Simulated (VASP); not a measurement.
## ZnCdTeO: energy above the fitted minimum against volume, fitted and tested on a withheld row

System: ZnCdTeO, 1 Te, 1 Cd, 1 Zn and 1 O in the cell, space group P3m1. It takes the structure of a Materials Project entry for ZnCdSeS (space group 156 there), with some of its atoms replaced by other elements, volume scaled by an estimate. From the study “ZnCdTeO: structure and properties in VASP”.

Method: TPSS with D3; plane waves and PAW (Te, Cd, Zn, O); invented cell; Birch-Murnaghan fit, TPSS with D3; plane waves and PAW; invented cell (VASP 6.6.1). Spin-orbit coupling is left out, and with elements this heavy it would split and shift bands near the Fermi level. The k-sampling is coarse for a metal, so the Fermi level, pressures and the shape of the cell carry errors. All values are for a static lattice at zero temperature.

Computed values, one withheld:

```
volume (Å³/atom)  energy above the fitted minimum (eV/atom)
          20.235                                    0.02108
          20.665                                    0.00947
          21.096                                    0.00264
          21.526                                    0.00005
          21.957                                    0.00128
          22.388                                          ?
          22.818                                    0.01357
```

Fit the rows given and predict the energy above the fitted minimum at volume = 22.388 Å³/atom.

**Law.** Energy against volume follows the Birch–Murnaghan form, which is a polynomial in the Eulerian strain: third order, a cubic in t = (V/21.526)^(−2/3) − 1. In symbols, E = c0 + c1 t + c2 t² + c3 t³, with energy above the fitted minimum in eV/atom.

**Fit.** Least squares on 6 rows gives c0 = 5.3754e-5, c1 = 0.0455625, c2 = 10.6344 and c3 = 3.53085.

```
volume (Å³/atom)          t  computed       fit  computed − fit
          20.235   0.042094   0.02108  0.021078        0.000002
          20.665   0.027587   0.00947  0.009478       -0.000008
          21.096   0.013543   0.00264  0.002630        0.000010
          21.526          0   0.00005  0.000054       -0.000004
          21.957  -0.013129   0.00128  0.001281       -0.000001
          22.818  -0.038113   0.01357  0.013570        0.000000
```

The slope vanishes at t = -0.002145, so the minimum lies at V = 21.526 × (1 + t)^(−3/2) = 21.6 Å³/atom. There B = V d²E/dV² = (4/9)(1 + t)² (d²E/dt²) / V = 69.7 GPa.

**Prediction.** At volume = 22.388 Å³/atom, t = -0.025836, so the law predicts 0.005914 eV/atom. The computed value is 0.00587 eV/atom, 0.000044 below the prediction. The row lies between fitted rows, so this is an interpolation. The miss is 8 times the rms residual of the fit, 0.000006.

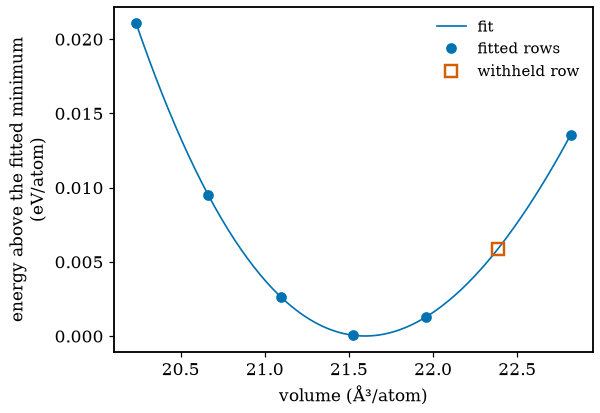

The rows, the fitted law and the withheld row.

Measured cost of this study's runs, whether or not they are used above (VASP, TPSS with dispersion, ZnCdTeO, 4 atoms, cutoff 520 eV), all on 2 MPI ranks of Intel Xeon 6975P-C (Granite Rapids), shared host:

| run | k-mesh | runs | wall time |
| --- | --- | --- | --- |
| cell relaxation | 8×8×4 | 2 | 82 s to 17 min each |
| SCF | 8×8×4 | 9 | 81 to 99 s each |
| SCF and bands | 8×8×4 | 1 | 4.2 min |
| SCF and DOS | 12×12×6 | 1 | 5 min |

[Lines on the potential files, build, host, timing and source positions are cut from VASP's logs without a mark.]

[Logs are printed without paths, hosts, clocks, repeated set-up lines and the standing remarks that a program may print on its own settings, such as how far it seeks lower states.]

[Hosts, paths, dates, database ids (printed as entryN), source tags and the programs' standing remarks are cut or masked in the printed files.]

[A measured line is paired with the nearest computed mode of its activity, which favours agreement.]

[In band tables of VASP the shares of atoms and orbitals are scaled to a sum of 1 inside the atoms' spheres.]
